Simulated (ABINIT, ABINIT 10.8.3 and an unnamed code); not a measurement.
**Do two plane-wave codes agree on LiBr (P6_3mc)?**

At matched settings, how closely do two programs agree for LiBr (P6_3mc)?

Calculated with ABINIT 10.8.3 and the unnamed code; LDA and many-body steps on it, plane waves.

## (1) The structure

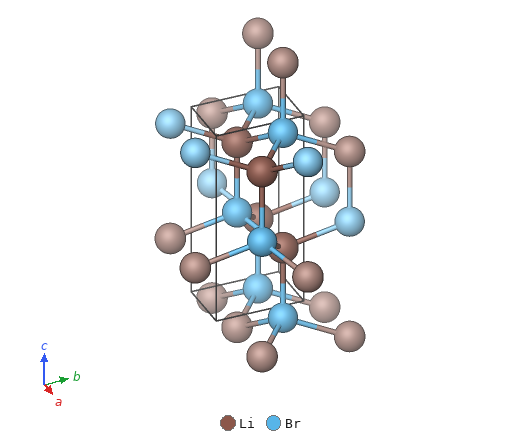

Start, viewed slightly off an axis; lithium brown, bromine blue. 2×1×1 cells are drawn. Some periodic images of atoms are drawn too.

Structure file:

```cif
data_structure
_symmetry_space_group_name_H-M 'P6_3mc'
_symmetry_Int_Tables_number 186
_cell_length_a 4.1399
_cell_length_b 4.1399
_cell_length_c 6.6933
_cell_angle_alpha 90.000
_cell_angle_beta 90.000
_cell_angle_gamma 120.000
_cell_volume 99.34
loop_
_atom_site_label
_atom_site_type_symbol
_atom_site_symmetry_multiplicity
_atom_site_Wyckoff_symbol
_atom_site_fract_x
_atom_site_fract_y
_atom_site_fract_z
_atom_site_occupancy
Li1 Li 2 b 0.66667 0.33333 0.87688 1
Br1 Br 2 b 0.66667 0.33333 0.49812 1
```

The cell and positions are those that the Materials Project relaxed with its own functionals (PBE, PBE+U or r2SCAN), kept fixed. This is not the form that LiBr usually takes at ambient conditions.

## (2) Empty states on the mesh, 3×3×2 mesh, 187 bands

This step: ABINIT 10.8.3; DFT, LDA, plane waves, norm-conserving pseudopotentials.

The sums over transitions need many empty states on a uniform mesh; this step solves for them.

Input file run.abi:

```
acell 3*1.0 Angstrom
rprim 
  4.139870978409 -0.000000000002 0.000000000000
  -2.069935489203 3.585233435693 0.000000000000
  0.000000000000 0.000000000000 6.693291490000
ntypat 2
znucl 3 35
natom 4
typat 1 1 2 2
xred 
  0.666666666667 0.333333333333 0.876875240000
  0.333333333333 0.666666666667 0.376875240000
  0.666666666667 0.333333333333 0.498122760000
  0.333333333333 0.666666666667 0.998122760000
pp_dirpath "pseudos"
pseudos "Li.upf, Br.upf"
ecut 33
ngkpt 3 3 2
nshiftk 1
shiftk 0 0 0
kptopt 1
chksymbreak 0
iscf -2
irdden 1
istwfk *1
nband 187
nbdbuf 16
tolwfr 1e-09
nstep 60
prtvol 0
indata_prefix "in"
outdata_prefix "out"
tmpdata_prefix "tmp"
```

Launch:

```
$ OMP_NUM_THREADS=1 mpirun -n 4 abinit run.abi > log
```

Numbers of over 12 decimals in the logs are rounded to 6 here.

The log of the run:

```text
.Version 10.8.3 of ABINIT. v10.8.2 released Aug 2026.

 Symmetries : space group P6_3 m c (#186); Bravais hP (primitive hexag.)
[... echo of the input left out ...]
== DATASET  1 ==================================================================
-   mpi_nproc: 4, omp_nthreads: 1 (-1 if OMP is not activated)

--- !DatasetInfo
iteration_state: {dtset: 1, }
dimensions: {natom: 4, nkpt: 6, mband: 187, nsppol: 1, nspinor: 1, nspden: 1, mpw: 6102, }
cutoff_energies: {ecut:  33.0, pawecutdg:  -1.0, }
[...]
2.86863    2.86921    2.86921    2.89306    2.89423    2.89710    2.91231    2.91231
   2.91816    2.91816    2.92679    2.92679    2.95209    2.96328    2.96329    2.96652
   2.97762    2.98214    3.01184
 prteigrs : prtvol=0 or 1, do not print more k-points.

== END DATASET(S) ==============================================================
================================================================================

 -outvars: echo values of variables after computation  --------
            nband         187
             nkpt           6
          spgroup         186
 [... the other variables as echoed above ...]

 Calculation completed.
```

Elapsed: 96 s, on 4 MPI ranks of Arm Neoverse V1, shared host; peak memory 0.42 GiB; 6.4 min of CPU time.

This step gave:

- gap: 4.634 eV
- k of the valence top: 0, 0, 0
- k of the conduction bottom: 0, 0, 0
- least direct gap: 4.634 eV
- k points computed: 6
- lowest point of the top converged band, above the valence top: 75.5236 eV

On this mesh the gap is 4.634 eV.

The density comes from a self-consistent run that is not shown.

## (3) Screening, 3×3×2 mesh, 75 bands, screening to 114.3 eV

The RPA dielectric matrix is built and inverted for each q.

This step: RPA screening on LDA, plane waves, norm-conserving pseudopotentials.

Edit run.abi of step 2 so:

```diff
@@ -22,10 +22,11 @@
 chksymbreak 0
-iscf -2
-irdden 1
 istwfk *1
-nband 187
-nbdbuf 16
-tolwfr 1e-09
-nstep 60
-prtvol 0
+occopt 1
+irdwfk 1
+optdriver 3
+nband 75
+ecuteps 4.2
+inclvkb 2
+awtr 1
+symchi 1
 indata_prefix "in"
```

The log of the run:

```text
.Version 10.8.3 of ABINIT. v10.8.2 released Aug 2026.

 Symmetries : space group P6_3 m c (#186); Bravais hP (primitive hexag.)
[... echo of the input left out ...]
== DATASET  1 ==================================================================
-   mpi_nproc: 4, omp_nthreads: 1 (-1 if OMP is not activated)

--- !DatasetInfo
iteration_state: {dtset: 1, }
dimensions: {natom: 4, nkpt: 6, mband: 75, nsppol: 1, nspinor: 1, nspden: 1, mpw: 6102, }
cutoff_energies: {ecut:  33.0, pawecutdg:  -1.0, }
electrons: {nelect:   2.00000000E+01, charge:   0.00000000E+00, occopt:   1.00000000E+00, tsmear:   1.00000000E-02, }

 SCREENING: Calculation of the susceptibility and dielectric matrices

 Based on a program developped by R.W. Godby, V. Olevano, G. Onida, and L. Reining.
 Incorporated in ABINIT by V. Olevano, G.-M. Rignanese, and M. Torrent.
.Using double precision arithmetic ; gwpc =  8

[... cell and pseudopotentials left out ...]
--------------------------------------------------------------------------------

 ==== K-mesh for the wavefunctions ====
 Number of points in the irreducible wedge :     6
[... list of points left out ...]
 Together with 12 symmetry operations and time-reversal symmetry
 yields    18 points in the full Brillouin Zone.

 ==== Q-mesh for the screening function ====
 Number of points in the irreducible wedge :     6
[... list of points left out ...]
 Together with 12 symmetry operations and time-reversal symmetry
 yields    18 points in the full Brillouin Zone.

 setmesh: FFT mesh size selected  =    25x   25x   48
          total number of points  =        30000

 vcoul_init : cutoff-mode = AUXILIARY_FUNCTION
 q-points for optical limit:   1
     1)      0.000010    0.000020    0.000030

- screening: taking advantage of time-reversal symmetry
- Maximum band index for partially occupied states nbvw = 10
- Remaining bands to be divided among processors   nbcw = 65
- Number of bands treated by each node ~16

 Number of electrons calculated from density =   20.0000; Expected =   20.0000
 average of density, n =  0.029832
 r_s =    2.0002
 omega_plasma =   16.6610 [eV]

 calculating chi0 at frequencies [eV] :
  1    0.000000E+00    0.000000E+00
  2    0.000000E+00    1.666097E+01

--------------------------------------------------------------------------------
  q-point number  1        q = ( 0.000000, 0.000000, 0.000000) [r.l.u.]
--------------------------------------------------------------------------------
[... chi0 elements left out ...]
 For q-point:  0.000010 0.000020 0.000030
  dielectric constant =   2.8127
  dielectric constant without local fields =   3.3647

  Average fulfillment of the sum rule on Im[epsilon] for q-point    1 :     69.30  [%]
[... wings left out ...]
  q-point number  2        q = ( 0.333333, 0.000000, 0.000000) [r.l.u.]
--------------------------------------------------------------------------------
[... chi0 elements left out ...]
  Average fulfillment of the sum rule on Im[epsilon] for q-point    2 :     75.46  [%]

 [... 4 further q-points ...]
```

Wall time 10 s (4 MPI ranks); peak memory 0.71 GiB; 42 s of CPU time.

This step gave:

| Item | Value |
| --- | --- |
| ε∞ with local fields, on this mesh, along the program's q direction | 2.813 |
| the same without local fields | 3.365 |
| plasma frequency | 16.66 eV |
| plane waves in the screening matrix | 287 |

Local fields lower ε∞ by 16 %. On a Γ-centred mesh this coarse the value itself is usually too large, while a short band sum pulls it down.

## (4) ABINIT, norm-conserving, Godby-Needs plasmon pole

The self-energy is evaluated for the states that the input lists, and the levels follow from it, in one-shot runs by the linearised quasiparticle equation.

This step: G0W0 on LDA, plane waves, norm-conserving pseudopotentials.

Edit run.abi of step 3 so:

```diff
@@ -25,8 +25,15 @@
 irdwfk 1
-optdriver 3
+optdriver 4
 nband 75
+gwcalctyp 0
+ecutsigx 33
+symsigma 1
+nkptgw 1
+kptgw 
+  0.0000000000 0.0000000000 0.0000000000
+bdgw 
+  8 12
 ecuteps 4.2
-inclvkb 2
-awtr 1
-symchi 1
+irdscr 1
+ppmodel 1
 indata_prefix "in"
```

The log of the run:

```text
.Version 10.8.3 of ABINIT. v10.8.2 released Aug 2026.

 Symmetries : space group P6_3 m c (#186); Bravais hP (primitive hexag.)
[... echo of the input left out ...]
== DATASET  1 ==================================================================
-   mpi_nproc: 4, omp_nthreads: 1 (-1 if OMP is not activated)

--- !DatasetInfo
iteration_state: {dtset: 1, }
dimensions: {natom: 4, nkpt: 6, mband: 75, nsppol: 1, nspinor: 1, nspden: 1, mpw: 6102, }
cutoff_energies: {ecut:  33.0, pawecutdg:  -1.0, }
electrons: {nelect:   2.00000000E+01, charge:   0.00000000E+00, occopt:   1.00000000E+00, tsmear:   1.00000000E-02, }

 SIGMA: Calculation of the GW corrections

 Based on a program developped by R.W. Godby, V. Olevano, G. Onida, and L. Reining.
 Incorporated in ABINIT by V. Olevano, G.-M. Rignanese, and M. Torrent.
.Using double precision arithmetic ; gwpc =  8

[... cell and pseudopotentials left out ...]
--------------------------------------------------------------------------------

 ==== K-mesh for the wavefunctions ====
 Number of points in the irreducible wedge :     6
[... list of points left out ...]
 Together with 12 symmetry operations and time-reversal symmetry
 yields    18 points in the full Brillouin Zone.

 ==== Q-mesh for screening function ====
 Number of points in the irreducible wedge :     6
[... list of points left out ...]
 Together with 12 symmetry operations and time-reversal symmetry
 yields    18 points in the full Brillouin Zone.

 vcoul_init : cutoff-mode = AUXILIARY_FUNCTION
 q-points for optical limit:   1
     1)      0.000010    0.000020    0.000030
 setmesh: FFT mesh size selected  =    36x   36x   72
          total number of points  =        93312

 Number of electrons calculated from density =   20.0000; Expected =   20.0000
 average of density, n =  0.029832
 r_s =    2.0002
 omega_plasma =   16.6610 [eV]

 === KS Band Gaps ===
  >>>> For spin  1
   Minimum direct gap =   4.6339 [eV], located at k-point      :   0.0000  0.0000  0.0000
   Fundamental gap    =   4.6339 [eV], Top of valence bands at :   0.0000  0.0000  0.0000
                                       Bottom of conduction at :   0.0000  0.0000  0.0000
 SIGMA fundamental parameters:
 PLASMON POLE MODEL  1
 number of plane-waves for SigmaX                 6039
 number of plane-waves for SigmaC and W            287
 number of plane-waves for wavefunctions          6039
 number of bands                                    75
 number of independent spin polarizations            1
 number of spinorial components                      1
 number of k-points in IBZ                           6
 number of q-points in IBZ                           6
 number of symmetry operations                      12
 number of k-points in BZ                           18
 number of q-points in BZ                           18
 number of frequencies for dSigma/dE                 9
 frequency step for dSigma/dE [eV]                0.25
 number of omega for Sigma on real axis              0
 max omega for Sigma on real axis  [eV]           0.00
 zcut for avoiding poles [eV]                     0.10

 EPSILON^-1 parameters (SCR file):
 dimension of the eps^-1 matrix on file            287
 dimension of the eps^-1 matrix used               287
 number of plane-waves for wavefunctions          6039
 number of bands                                    75
 number of q-points in IBZ                           6
 number of frequencies                               2
 number of real frequencies                          1
 number of imag frequencies                          1

 matrix elements of self-energy operator (all in [eV])

 Perturbative Calculation

--- !SelfEnergy_ee
iteration_state: {dtset: 1, }
kpoint     : [   0.000,    0.000,    0.000, ]
spin       : 1
KS_gap     :    4.634
QP_gap     :    7.051
Delta_QP_KS:    2.417
data: !SigmaeeData |
     Band     E0 <VxcDFT>   SigX SigC(E0)      Z dSigC/dE  Sig(E)    E-E0       E
        8  -1.089 -12.919 -16.584   2.154   0.814  -0.228 -14.149  -1.230  -2.319
        9  -1.089 -12.919 -16.584   2.154   0.814  -0.228 -14.149  -1.230  -2.319
       10  -1.047 -12.934 -16.521   2.105   0.815  -0.228 -14.141  -1.207  -2.254
       11   3.587  -7.533  -3.325  -2.790   0.853  -0.173  -6.323   1.210   4.796
       12   5.619  -8.015  -3.455  -2.894   0.848  -0.179  -6.603   1.412   7.031

== END DATASET(S) ==============================================================
================================================================================

 -outvars: echo values of variables after computation  --------
           etotal      0.0000000000E+00
            nband          75
             nkpt           6
          spgroup         186
 [... the other variables as echoed above ...]

 Calculation completed.
```

The job ended after 4.8 s (4 MPI ranks; peak memory 0.63 GiB).

Numbers from this step:

* G0W0 gap on the points computed: 7.050 eV
* starting gap on the mesh: 4.634 eV
* k of the valence top: 0, 0, 0
* k of the conduction bottom: 0, 0, 0
* Z at the valence top: 0.815
* Z at the conduction bottom: 0.853
* least direct G0W0 gap on the computed points: 7.050 eV

The gap on the mesh goes from 4.63 eV to 7.05 eV, a correction of +2.42 eV.

## (5) Screening, 3×3×2 mesh, 75 bands, screening to 114.3 eV

This step: RPA screening on LDA, plane waves, norm-conserving pseudopotentials.

Edit run.abi of step 4 so:

```diff
@@ -25,15 +25,14 @@
 irdwfk 1
-optdriver 4
+optdriver 3
 nband 75
-gwcalctyp 0
-ecutsigx 33
-symsigma 1
-nkptgw 1
-kptgw 
-  0.0000000000 0.0000000000 0.0000000000
-bdgw 
-  8 12
 ecuteps 4.2
-irdscr 1
-ppmodel 1
+inclvkb 2
+awtr 1
+symchi 1
+gwcalctyp 2
+nfreqre 16
+freqremax 40 eV
+nfreqim 8
+spmeth 1
+nomegasf 120
 indata_prefix "in"
```

The log of the run:

```text
.Version 10.8.3 of ABINIT. v10.8.2 released Aug 2026.

 Symmetries : space group P6_3 m c (#186); Bravais hP (primitive hexag.)
[... echo of the input left out ...]
== DATASET  1 ==================================================================
-   mpi_nproc: 4, omp_nthreads: 1 (-1 if OMP is not activated)

--- !DatasetInfo
iteration_state: {dtset: 1, }
dimensions: {natom: 4, nkpt: 6, mband: 75, nsppol: 1, nspinor: 1, nspden: 1, mpw: 6102, }
cutoff_energies: {ecut:  33.0, pawecutdg:  -1.0, }
electrons: {nelect:   2.00000000E+01, charge:   0.00000000E+00, occopt:   1.00000000E+00, tsmear:   1.00000000E-02, }

 SCREENING: Calculation of the susceptibility and dielectric matrices

 Based on a program developped by R.W. Godby, V. Olevano, G. Onida, and L. Reining.
 Incorporated in ABINIT by V. Olevano, G.-M. Rignanese, and M. Torrent.
.Using double precision arithmetic ; gwpc =  8

[... cell and pseudopotentials left out ...]
--------------------------------------------------------------------------------

 ==== K-mesh for the wavefunctions ====
 Number of points in the irreducible wedge :     6
[... list of points left out ...]
 Together with 12 symmetry operations and time-reversal symmetry
 yields    18 points in the full Brillouin Zone.

 ==== Q-mesh for the screening function ====
 Number of points in the irreducible wedge :     6
[... list of points left out ...]
 Together with 12 symmetry operations and time-reversal symmetry
 yields    18 points in the full Brillouin Zone.

 setmesh: FFT mesh size selected  =    25x   25x   48
          total number of points  =        30000

 vcoul_init : cutoff-mode = AUXILIARY_FUNCTION
 q-points for optical limit:   1
     1)      0.000010    0.000020    0.000030

- screening: taking advantage of time-reversal symmetry
- Maximum band index for partially occupied states nbvw = 10
- Remaining bands to be divided among processors   nbcw = 65
- Number of bands treated by each node ~16

 Number of electrons calculated from density =   20.0000; Expected =   20.0000
 average of density, n =  0.029832
 r_s =    2.0002
 omega_plasma =   16.6610 [eV]

 calculating chi0 at frequencies [eV] :
  1    0.000000E+00    0.000000E+00
  2    2.666667E+00    0.000000E+00
  3    5.333333E+00    0.000000E+00
[...]
23    0.000000E+00    4.243259E+01
 24    0.000000E+00    5.974555E+01

--------------------------------------------------------------------------------
  q-point number  1        q = ( 0.000000, 0.000000, 0.000000) [r.l.u.]
--------------------------------------------------------------------------------
[... chi0 elements left out ...]
  [... further frequencies ...]

 No. of calculated frequencies >  15, stop printing
 For q-point:  0.000010 0.000020 0.000030
  dielectric constant =   2.8212
  dielectric constant without local fields =   3.3750

  Average fulfillment of the sum rule on Im[epsilon] for q-point    1 :     69.30  [%]
[... wings left out ...]
  q-point number  2        q = ( 0.333333, 0.000000, 0.000000) [r.l.u.]
--------------------------------------------------------------------------------
[... chi0 elements left out ...]
  [... further frequencies ...]

 No. of calculated frequencies >  15, stop printing
  Average fulfillment of the sum rule on Im[epsilon] for q-point    2 :     75.47  [%]

 [... 4 further q-points ...]
```

It took 18 s on 4 MPI ranks; peak memory 1.2 GiB; 70 s of CPU time.

This step gave:

| Quantity | Value |
| --- | --- |
| ε∞ with local fields, on this mesh, along the program's q direction | 2.821 |
| the same without local fields | 3.375 |
| plasma frequency | 16.66 eV |
| plane waves in the screening matrix | 287 |

(Continued in part 2 of 2.)

[Paths, hosts, dates, memory and timing lines, banners, echoed tables and standing remarks are left out of the program output.]

[Logs are printed without paths, hosts, clocks, repeated set-up lines and the standing remarks that a program may print on its own settings, such as how far it seeks lower states.]

[Runs of the session that timed out or met a known fault of the program may be left out.]

[Hosts, paths, dates, database ids (printed as entryN), source tags and the programs' standing remarks are cut or masked in the printed files.]

[G0W0 gaps are taken among the corrected bands and points alone; a level outside them can change the order at an edge.]

[Where the unnamed code stands beside ABINIT at settings called matched, ABINIT's density can come from a denser mesh and the files from another edition; pairs whose starting gaps differed by over 0.03 eV were left out, so agreement reads better than it is.]
